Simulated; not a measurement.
# λ, α²F and ρ(T) of MoP2 (Cmc2_1), part 2 of 3

Question: is the lattice of MoP2 (Cmc2_1) stable, and if so, what are its coupling constant and resistivity?

DFT PBEsol, scalar-relativistic, plane waves, PAW; PAW set soft_1.

So far. Step 2 (Relaxing cell and atoms): The largest force is now 0.0038 eV/Å and the largest stress component 0.023 GPa. Step 3 (Relaxing tightly for phonons): The largest force is now 2.2e-4 eV/Å and the largest stress component 0.0028 GPa, small enough for phonons. The relaxed cell has a, b, c = 3.124, 11.144, 4.951 Å (conventional setting).

### 4. Phonons by linear response: q 2×2×2, k 6×6×4

Before any scattering is computed, the phonons show whether the structure is a minimum.

The input, input.yaml:

```yaml
crystal:
  lattice:
    - [1.5618560459, -5.5722337505, 0.0]
    - [1.5618560459, 5.5722337505, 0.0]
    - [0.0, 0.0, 4.9512389387]
  atoms:
    - { symbol: Mo, position: [0.9066725929, 0.0933274071, 0.4976900194] }
    - { symbol: Mo, position: [0.0933274071, 0.9066725929, 0.9976900194] }
    - { symbol: P, position: [0.5699155103, 0.4300844897, 0.3798942824] }
    - { symbol: P, position: [0.4300844897, 0.5699155103, 0.8798942824] }
    - { symbol: P, position: [0.2967425377, 0.7032574623, 0.1974167083] }
    - { symbol: P, position: [0.7032574623, 0.2967425377, 0.6974167083] }
kpoints:
  mp_grid: { grid: [6, 6, 4] }
hamiltonian:
  xc: pbesol
  pseudopotentials: { kind: paw, paw: { folder: soft_1 }, xc_functional: pbe }
scf:
  occupations: { method: methfessel_paxton, width: 0.2 }
output:
  eigenvalues: true
phonons:
  method: dfpt
  qmesh: [2, 2, 2]
  temperatures: { t_max: 1000, t_step: 50 }
  qpath:
    path:
      - [[0.0, 0.0, 0.0], [-0.5, 0.5, 0.0]]
      - [[0.0, 0.0, 0.0], [0.0, 0.0, 0.5]]
    npoints: 6
```

Command:

```sh
dft run input.yaml --threads 16 --pin off --max-ram 92160MiB --backend cuda --events-out ev --progress --plain --runs-dir out --max-vram 78GiB
```

Numbers of over 12 decimals in the logs are rounded to 6 here.

The program printed:

```text
Warning: phonons: the dynamical matrix that this run interpolates holds no multipole term above the dipole-dipole one, and a site of this crystal is no centre of inversion, so its interpolated transverse optical and acoustic branches and sound speeds can stay off near Gamma, and the density of states and the thermodynamics with them. What a run solves at a wave vector of phonons.qpoints, Gamma apart, where the deck admits one, is free of this, and under fd what a larger phonons.supercell samples
[...]
Crystal: 6 atoms, lattice volume = 86.182 Å³
Basis set: ecut = 420 eV, 1687 PW (Γ), exchange–correlation on 80×80×72 points (8 copies of the dense FFT grid, shifted against one another)
Bands: 30, of which v1, the nominal top of the filled ones, is band 24 counted from 1 (23 counted from 0)
Symmetry: 4 space group operations
k-points: 39 of 144 (time reversal used)
[...]
SCF iter   1: F=—  HF=-12760.707546 eV  |F-HF|=—  |Δ(HF+E_count)|=         —  Δρ=8.24e-2  dr2=7.48e0  ethr=3.10e-3  ⟨swp⟩=6.7  Hψ=5675  notcnv=0
[...]
SCF iter   2: F=—  HF=-12759.342185 eV  |F-HF|=—  |Δ(HF+E_count)|=    1.37e0  S|Δr|=    0.00e0  Δρ=4.27e-2  dr2=1.67e0  ethr=3.10e-3  ⟨swp⟩=3.0  Hψ=2529  notcnv=0
[...]
SCF iter  10: F=-12758.949575 eV  HF=-12758.949575 eV  |F-HF|=1.82e-12  |Δ(HF+E_count)|=  3.46e-11  S|Δr|=    0.00e0  Δρ=8.47e-8  dr2=4.66e-12  ethr=1.00e-12  ⟨swp⟩=6.9  Hψ=5963  notcnv=0
SCF 1 converged in 10 iterations: F = -12758.949575 eV  dr2 = 4.66e-12
[...]
SCF iter   1: F=—  HF=-12758.949536 eV  |F-HF|=—  |Δ(HF+E_count)|=         —  Δρ=6.95e-7  dr2=2.62e-10  ethr=1.38e-7  ⟨swp⟩=4.0  Hψ=9217  notcnv=0
eigensolver tolerance schedule: the retry pair's looser diagonalisation over-reported the residual by 252387.65 of it (diagonalisation noise at an unbounded share of the residual, at the tolerance the schedule requests for it); recorded, not acted on — ethr = c·dr2/N_el stays at c = 1.0e-1
[...]
SCF iter   2: F=—  HF=-12758.949575 eV  |F-HF|=—  |Δ(HF+E_count)|=   3.96e-5  S|Δr|=    0.00e0  Δρ=3.27e-7  dr2=4.71e-11  ethr=1.00e-12  ⟨swp⟩=3.7  Hψ=3246  notcnv=0
[...]
SCF iter   4: F=-12758.949575 eV  HF=-12758.949575 eV  |F-HF|=3.64e-12  |Δ(HF+E_count)|=  2.18e-11  S|Δr|=    0.00e0  Δρ=6.24e-8  dr2=2.22e-12  ethr=1.00e-12  ⟨swp⟩=1.0  Hψ=2497  notcnv=0
SCF 2 converged in 4 iterations: F = -12758.949575 eV  dr2 = 2.22e-12
phonons: the bands overlap, so this run is a metal and interpolates without the dipole-dipole term. If the crystal is really an insulator or semiconductor, its LO-TO splitting is missing
[...]
NSCF: frozen V_eff on 39 k-points, pencils in batches of 32, up to order 120
[...]
NSCF: frozen V_eff on 39 k-points
[...]
DFPT response loops at q = (0, 0, 0) (fractional): preconditioner auto → Kerker (q_TF=auto, 2.475 Å⁻¹) (partly filled bands, converged f_vac=0.000); β = 1.00, the filter's whole step (`scf.mixing.beta` (0.50) is not read by the response loops under this deck's `scf.mixing.preconditioner`; to damp them name `kerker` or `kerker_dos`, under which they read `scf.mixing.beta`, and type it under 1.00, their step now; both keys bind the ground state too); Anderson in place of MSR1; while a model of the screening serves, it and β = 1 on shorter waves in the place of filter and β
[...]
SCF converged after 10 iterations
Stability not checked: this state was not tested for a lower state beside it, because cold or Methfessel-Paxton smearing, or corrected tetrahedra, fill the levels in a way that the test cannot read (fill_not_monotonic; see scf.lower_state_search)
Free energy (F): -12758.949575 eV
[...]
Internal energy: -12758.949144 eV  (E = F + TS)
E sigma→0 (E₀):  -12758.949467 eV
Entropy (-TS):   -0.000431 eV (-0.072 meV/atom)
Fermi energy:    14.940390 eV
[...]
--- Band table (eV; the first three rows and the last of 39) ---
  k-point 0: bands = [... 20 lower, 12.9313, 13.4989, 13.7147, 14.0856, 15.3002, 15.9907, 16.3115, 16.7992, ... 2 higher]
  k-point 1: bands = [... 20 lower, 13.6644, 13.6846, 13.8146, 14.5472, 15.5806, 16.0754, 16.6895, 17.3735, ... 2 higher]
  k-point 2: bands = [... 20 lower, 13.8585, 13.8585, 14.6518, 14.6518, 15.9448, 15.9448, 17.1407, 17.1407, ... 2 higher]
  k-point 38: bands = [... 20 lower, 13.3196, 13.3196, 13.8569, 13.8569, 16.1050, 16.1050, 17.5653, 17.5653, ... 2 higher]
--- Phonons (Γ-DFPT): 9 representative perturbations + reference (Σ response iterations 36) ---
  ASR residual: 5.102e-5 → 0.000e0 eV/Å²; symmetrization residual: 9.318e-10 eV/Å²
  ASR residual per site (eV/Å²): 5.10e-5 5.10e-5 3.55e-5 3.55e-5 2.81e-5 2.81e-5
  Γ frequencies (cm⁻¹): 0.00 0.00 0.00 216.24 218.40 229.50 249.54 250.94 273.55 292.21 309.48 338.90 346.23 374.89 385.94 433.46 502.59 529.80
--- Phonons (arbitrary-q DFPT): 6 irreducible q on the 2×2×2 mesh ---
  q = [0.0000, 0.0000, 0.0000] (star 1, of the zone-centre solve; hermiticity 9.25e-11, symmetrization 9.88e-15): -0.00 -0.00 0.00 216.24 218.40 229.50 249.54 250.94 273.55 292.21 309.48 338.90 346.23 374.89 385.94 433.46 502.59 529.80
  q = [0.0000, 0.0000, -0.5000] (star 1, 9 solved perturbations in 423 linear systems a pass and spin channel, the states on 39 of 144 k-point pairs; hermiticity 7.34e-11, symmetrization 1.12e-13): 148.01 148.01 157.60 157.60 205.23 205.23 253.85 253.85 272.47 272.47 308.51 308.51 373.64 373.64 425.87 425.87 537.44 537.44
[...]
sum rule: each row above includes the acoustic sum rule's correction from the zone centre's row sums; it moved no ω² by more than (0.56 cm⁻¹)²
  mesh force constants: q→R imaginary residual 0.00e0; ASR residual 5.102e-5 → 0.000e0 eV/Å²; symmetrization residual 2.220e-16 eV/Å²
  interpolated dispersion: 14 rows × 18 modes
  density of states and harmonic sums: on the 20×20×14 q-mesh, interpolated from the force constants of a 2×2×2 supercell (no non-analytic term)
  largest difference from the sums on the solved wave vectors: F 6.36e-2 eV, S 9.59e-5 and C_V 3.23e-5 eV/K
  zero-point energy: 0.338990 eV/cell   skipped modes (ω ≤ 0): 3   left out of the sums: 2.98e-5 of the cell's modes: C_V's classical limit lies that fraction below 3 k_B per atom; for a crystal, a wire or a layer, F and S can be off by more, and a phonons.interpolated_qmesh denser along its periods is the remedy for the sampling
```

Elapsed: 9.2 s, on 1 × NVIDIA GB200 with 16 threads of Arm Neoverse V2, shared host; peak memory 1.8 GiB.

This step gave:

```yaml
zero_point_energy: 0.3390 eV/cell
share_of_imaginary_modes: 0
highest_frequency_on_the_path_or_at_a_solved_wavevector: 539.5 cm⁻¹
debye_temperature_second_moment: 598 K
```

Solved on the 2×2×2 mesh alone; all other wavevectors are interpolated. The phonon branches at the labelled points (cm⁻¹):

| point | branch 1 | branch 2 | branch 3 | branch 4 | branch 15 | branch 16 | branch 17 | branch 18 |
| --- | --- | --- | --- | --- | --- | --- | --- | --- |
| Γ | 0 | 0 | 0 | 216 | 386 | 434 | 503 | 530 |
| Y | 112 | 131 | 157 | 163 | 424 | 426 | 508 | 526 |
| jump to Γ | 0 | 0 | 0 | 216 | 386 | 434 | 503 | 530 |
| Z | 148 | 148 | 158 | 158 | 426 | 426 | 537 | 537 |

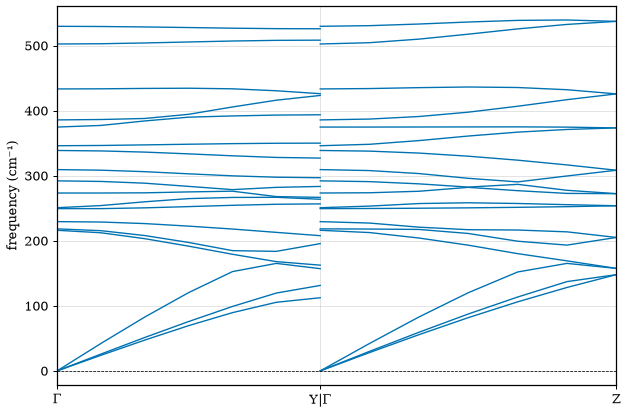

Phonon branches along the path.

Among the solved wavevectors the lowest mode, translations apart, is 112 cm⁻¹, so these are real on this k mesh.

### 5. Coupling and resistivity: q 2×2×2, k 8×8×4, scattering 12×12×8

Phonons, couplings and the Boltzmann equation in one run.

Edit input.yaml of step 4 so:

```diff
@@ -13,3 +13,3 @@
 kpoints:
-  mp_grid: { grid: [6, 6, 4] }
+  mp_grid: { grid: [8, 8, 4] }
 hamiltonian:
@@ -30 +30,5 @@
     npoints: 6
+  electrical_resistivity:
+    mesh: [12, 12, 8]
+    temperatures: [20.0, 50.0, 80.0, 100.0, 150.0, 200.0, 273.0, 300.0, 400.0, 500.0, 600.0, 800.0]
+  superconductivity: { mesh: [12, 12, 8] }
```

The program printed:

```text
[...]
Crystal: 6 atoms, lattice volume = 86.182 Å³
Basis set: ecut = 420 eV, 1687 PW (Γ), exchange–correlation on 80×80×72 points (8 copies of the dense FFT grid, shifted against one another)
Bands: 30, of which v1, the nominal top of the filled ones, is band 24 counted from 1 (23 counted from 0)
Symmetry: 4 space group operations
k-points: 63 of 256 (time reversal used)
[...]
SCF iter   1: F=—  HF=-12760.723969 eV  |F-HF|=—  |Δ(HF+E_count)|=         —  Δρ=8.23e-2  dr2=7.44e0  ethr=3.10e-3  ⟨swp⟩=6.6  Hψ=9189  notcnv=0
[...]
SCF iter   2: F=—  HF=-12759.361259 eV  |F-HF|=—  |Δ(HF+E_count)|=    1.36e0  S|Δr|=    0.00e0  Δρ=4.28e-2  dr2=1.69e0  ethr=3.10e-3  ⟨swp⟩=2.9  Hψ=4042  notcnv=0
[...]
SCF iter  10: F=-12758.965831 eV  HF=-12758.965831 eV  |F-HF|=3.64e-12  |Δ(HF+E_count)|=  2.55e-11  S|Δr|=    0.00e0  Δρ=8.21e-8  dr2=4.13e-12  ethr=1.00e-12  ⟨swp⟩=6.9  Hψ=9509  notcnv=0
SCF 1 converged in 10 iterations: F = -12758.965831 eV  dr2 = 4.13e-12
[...]
SCF iter   2: F=—  HF=-12758.965831 eV  |F-HF|=—  |Δ(HF+E_count)|=   3.17e-5  S|Δr|=    0.00e0  Δρ=4.68e-7  dr2=1.49e-10  ethr=1.40e-12  ⟨swp⟩=4.0  Hψ=5333  notcnv=0
[...]
SCF 2 converged in 5 iterations: F = -12758.965831 eV  dr2 = 1.79e-12
[...]
SCF 3 converged in 10 iterations: F = -12758.965831 eV  dr2 = 4.12e-12
[...]
SCF converged after 10 iterations
[...]
Hall coefficient in a weak field at 50 K (a third of the trace): -3.035e-9 m³/C (as a tensor it moves by 7.2 % between the two finest meshes); by each state's relaxation time: -3.124e-9 m³/C; by a constant relaxation time: -2.261e-9 m³/C
  mean free path at 80 K (of a tensor a third of its trace): 317 nm by what each carries, 224 by the Fermi surface alone
[...]
the resistivity times a path that all electrons share, by the Fermi surface of the deck's mesh alone (a third of the trace): 5.314e-15 Ω·m²
  not converged in the mesh (λ; λ_tr; the resistivity at 20 K by 81.43 %; the resistivity at 50 K by 26.03 %; the resistivity at 80 K by 21.47 %; the resistivity at 100 K by 20.25 %; the resistivity at 150 K by 17.85 %; the resistivity at 200 K by 16.05 %; the resistivity at 273 K by 18.24 %; the resistivity at 300 K by 19.63 %; the resistivity at 400 K by 24.59 %; the resistivity at 500 K by 28.92 %; the resistivity [...]
  vibrations of 8 cells: unjudged by the run; compare a larger repeat
  the changes of the potential over all sites missed a rigid shift's by 0.00 % (the site terms' by 0.04 %)
  between the force constants' wavevectors the phonons are obtained by Fourier interpolation alone: along a vector of fewer than three repeats the shortest translation of the supercell is 6.247 Å, and under 7.500 Å the phonon self-energy is left out by default: enlarge phonons.supercell (under dfpt, phonons.qmesh)
--- Superconductivity: potentials and phonons of a 2×2×2 supercell ---
           mesh         λ    ħω_log (meV)  μ* declared at (meV)
        12×12×8    0.1675          30.214               34.794
          6×6×4    0.1248          32.439               36.327
  λ by the species' shares of the modes' patterns: Mo 0.0735, P 0.0940
  with the Fermi level up to 67.0 meV (the hardest mode) off, states and modes as they are: density of states 0.5198 to 0.5742 /eV of one spin and cell, λ 0.1539 to 0.1675
  transition temperature on the deck's mesh (K), isotropic and anisotropic, restricted to the Fermi surface (FSR) and over the full bandwidth (FBW), and the last with the density of states resolved in a narrower window:
        μ*   McMillan   Allen–Dynes      iso. FSR      iso. FBW    aniso. FSR    aniso. FBW  narrow window
      0.08      0.000         0.000    none_found    none_found    none_found    none_found     none_found
      0.10      0.000         0.000    none_found    none_found    none_found    none_found     none_found
      0.12      0.000         0.000    none_found    none_found    none_found    none_found     none_found
      0.13      0.000         0.000    none_found    none_found    none_found    none_found     none_found
      0.14      0.000         0.000    none_found    none_found    none_found    none_found     none_found
      0.16          -             -    none_found    none_found    none_found    none_found     none_found
      0.20          -             -    none_found    none_found    none_found    none_found     none_found
  none_found: no transition down to 0.1 K
  isotope coefficients −∂ln Tc/∂ln M under μ* = 0.13, the force constants as they are, of the isotropic transitions restricted to the Fermi surface and over the full bandwidth: Mo - and -, P - and -
  not converged in the mesh (λ): between neighbouring meshes, the two finest first, λ moves by 25.49 % and the anisotropic transition temperature over the full bandwidth at μ* = 0.13 by nothing (neither mesh has one); converged means that the two finest part by at most 2.00 % and 5.00 %
  vibrations of 8 cells: unjudged by the run; compare a larger repeat
[...]
```

Elapsed: 37 s, on 1 × NVIDIA GB200 with 16 threads; peak memory 2 GiB.

This step gave:

- zero point energy: 0.3400 eV/cell
- highest frequency on the path or at a solved wavevector: 540.2 cm⁻¹
- Debye temperature (second moment): 600 K
- resistivity at 300 K: 42.01 μΩ cm, mean of the axes
- coupling constant λ: 0.1675
- density of states at the Fermi level: 0.5742 states/eV a spin and cell
- log mean phonon energy ħω_log: 30.21 meV
- transport coupling constant λ_tr: 0.1853, 0.1775, 0.1579 (xx, yy, zz)
- Drude plasma energy: 2.02, 1.781, 2.487 eV (xx, yy, zz)
- resistivity times mean free path: 41.54, 86.24, 31.65 × 10⁻¹⁶ Ω m² (xx, yy, zz)
- second-moment phonon energy ħω₂: 34.79 meV

The Eliashberg function α²F has structure finer than the step of the table below, so its rows give means over 2.5 meV, whole bins alone (the curve runs from 0.262 to 66.7 meV). Peaks (meV: height): α²F 23.81: 0.119, 27.47: 0.160, 37.41: 0.104, 41.60: 0.385, 43.69: 0.145, 48.92: 0.109; α²F tr 27.47: 0.152, 30.09: 0.137, 37.41: 0.143, 41.60: 0.471, 43.69: 0.199, 49.97: 0.120, 60.43: 0.073.

Table of Eliashberg function α²F by phonon energy; means over each step:

| phonon energy (meV) | α²F | α²F tr |
| --- | --- | --- |
| 2.5 | 7.0e-6 | 0 |
| 5.0 | 2.9e-4 | 1.7e-4 |
| 7.5 | 0.00165 | 9.6e-4 |
| 10.0 | 0.00444 | 0.00259 |
| 12.5 | 0.00851 | 0.00545 |
| 15.0 | 0.0161 | 0.0110 |
| 17.5 | 0.0240 | 0.0203 |
| 20.0 | 0.0304 | 0.0339 |
| 22.5 | 0.0596 | 0.0498 |
| 25.0 | 0.0919 | 0.0698 |
| 27.5 | 0.109 | 0.0986 |
| 30.0 | 0.0605 | 0.0782 |
| 32.5 | 0.0406 | 0.0579 |
| 35.0 | 0.0437 | 0.0524 |
| 37.5 | 0.0623 | 0.0815 |
| 40.0 | 0.0486 | 0.0633 |
| 42.5 | 0.181 | 0.203 |
| 45.0 | 0.0810 | 0.113 |
| 47.5 | 0.0457 | 0.0536 |
| 50.0 | 0.0888 | 0.0917 |
| 52.5 | 0.0341 | 0.0199 |
| 55.0 | 0.00107 | 6.6e-4 |
| 57.5 | 0 | 0 |
| 60.0 | 0.0170 | 0.0287 |
| 62.5 | 0.0320 | 0.0419 |
| 65.0 | 0.0118 | 0.0142 |

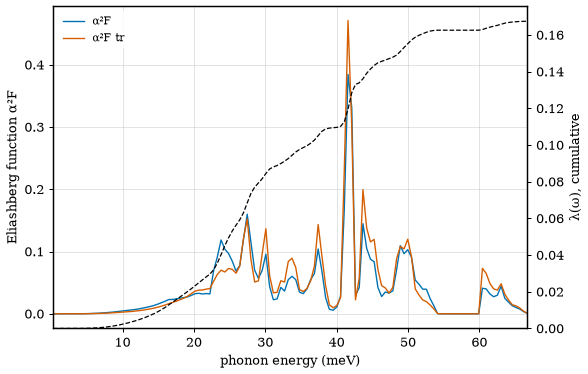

Eliashberg function α²F against phonon energy. The dashed line is the running λ.

Resistivity, by row:

| T (K) | ρ_xx (μΩ cm) | ρ_yy | ρ_zz | ρ by Ziman's lowest order, mean | ρ by relaxation times, mean | within 2 % of the coarser mesh |
| --- | --- | --- | --- | --- | --- | --- |
| 20 | 0.007024 | 0.007493 | 0.003455 | 0.01135 | 0.01024 | no |
| 50 | 0.4541 | 0.4972 | 0.26 | 0.6352 | 0.4635 | no |
| 80 | 2.591 | 2.915 | 1.472 | 3.171 | 2.448 | no |
| 100 | 5.167 | 5.884 | 2.907 | 5.882 | 4.794 | no |
| 150 | 14.26 | 16.68 | 7.964 | 14.55 | 13.06 | no |
| 200 | 24.76 | 29.53 | 13.85 | 24.1 | 22.67 | no |
| 273 | 39.91 | 48.43 | 22.46 | 37.9 | 36.67 | no |
| 300 | 45.3 | 55.18 | 25.54 | 42.86 | 41.66 | no |
| 400 | 64.22 | 78.75 | 36.42 | 60.49 | 59.2 | no |
| 500 | 81.84 | 100.1 | 46.64 | 77.05 | 75.4 | no |
| 600 | 98.47 | 119.5 | 56.35 | 92.69 | 90.49 | no |
| 800 | 129.7 | 153.7 | 74.79 | 121.9 | 118.2 | no |

By its own test the run is not converged in the mesh. λ = 0.168 and 42.0 μΩ cm at 300 K. The run's own test puts 20 % between its two finest meshes on the component of the resistivity at 300 K that moves most, so it is not converged. By the run's own test λ moves by 25 % between its two finest scattering meshes.

### 6. Electron–phonon run: q 3×3×2, k 9×9×6, scattering 16×16×8

The next rung changes the q mesh, which sets the reach of the force constants and couplings; the k mesh of the density and its response; the scattering mesh, which samples the Fermi surface.

Edit input.yaml of step 5 so:

```diff
@@ -13,3 +13,3 @@
 kpoints:
-  mp_grid: { grid: [8, 8, 4] }
+  mp_grid: { grid: [9, 9, 6] }
 hamiltonian:
@@ -23,3 +23,3 @@
   method: dfpt
-  qmesh: [2, 2, 2]
+  qmesh: [3, 3, 2]
   temperatures: { t_max: 1000, t_step: 50 }
@@ -31,4 +31,4 @@
   electrical_resistivity:
-    mesh: [12, 12, 8]
+    mesh: [16, 16, 8]
     temperatures: [20.0, 50.0, 80.0, 100.0, 150.0, 200.0, 273.0, 300.0, 400.0, 500.0, 600.0, 800.0]
-  superconductivity: { mesh: [12, 12, 8] }
+  superconductivity: { mesh: [16, 16, 8] }
```

The program printed:

```text
[...]
Crystal: 6 atoms, lattice volume = 86.182 Å³
Basis set: ecut = 420 eV, 1687 PW (Γ), exchange–correlation on 80×80×72 points (8 copies of the dense FFT grid, shifted against one another)
Bands: 30, of which v1, the nominal top of the filled ones, is band 24 counted from 1 (23 counted from 0)
Symmetry: 4 space group operations
k-points: 100 of 486 (time reversal used)
[...]
0.13      0.000         0.000    none_found    none_found    none_found    none_found     none_found
      0.14      0.000         0.000    none_found    none_found    none_found    none_found     none_found
      0.16          -             -    none_found    none_found    none_found    none_found     none_found
      0.20          -             -    none_found    none_found    none_found    none_found     none_found
  none_found: no transition down to 0.1 K
[...]
vibrations of 18 cells: unjudged by the run; compare a larger repeat
[...]
[key lines of the parts left out:]
SCF converged after 10 iterations
```

Run time: 1.9 min. Hardware: 1 × NVIDIA GB200 with 16 threads; peak memory 6.5 GiB.

Numbers from this step:

| Quantity | Value |
| --- | --- |
| zero point energy | 0.3388 eV/cell |
| highest frequency on the path or at a solved wavevector | 539.4 cm⁻¹ |
| Debye temperature (second moment) | 598 K |
| resistivity at 300 K | 43.28 μΩ cm, mean of the axes |
| coupling constant λ | 0.169 |
| density of states at the Fermi level | 0.5474 states/eV a spin and cell |
| log mean phonon energy ħω_log | 29.82 meV |
| transport coupling constant λ_tr | 0.1817, 0.1739, 0.1556 (xx, yy, zz) |
| Drude plasma energy | 2.029, 1.708, 2.469 eV (xx, yy, zz) |
| resistivity times mean free path | 42.52, 99.21, 32.81 × 10⁻¹⁶ Ω m² (xx, yy, zz) |
| second-moment phonon energy ħω₂ | 34.31 meV |

The self-energy step met imaginary modes, so this run fell back to plain Fourier phonons and is not comparable with runs that kept it. By its own test the run is not converged in the mesh. λ = 0.169 and 43.3 μΩ cm at 300 K, against 0.168 and 42.0 in the run with q 2×2×2, k 8×8×4, scattering 12×12×8 (+0.9 % and +3.0 %). The run's own test puts 11 % between its two finest meshes on the component of the resistivity at 300 K that moves most, more than that change. By the run's own test λ moves by 21 % between its two finest scattering meshes.

(Continued in part 3 of 3.)

[Logs are printed without paths, hosts, clocks, repeated set-up lines and the standing remarks that a program may print on its own settings, such as how far it seeks lower states.]

[Hosts, paths, dates, database ids (printed as entryN), source tags and the programs' standing remarks are cut or masked in the printed files.]
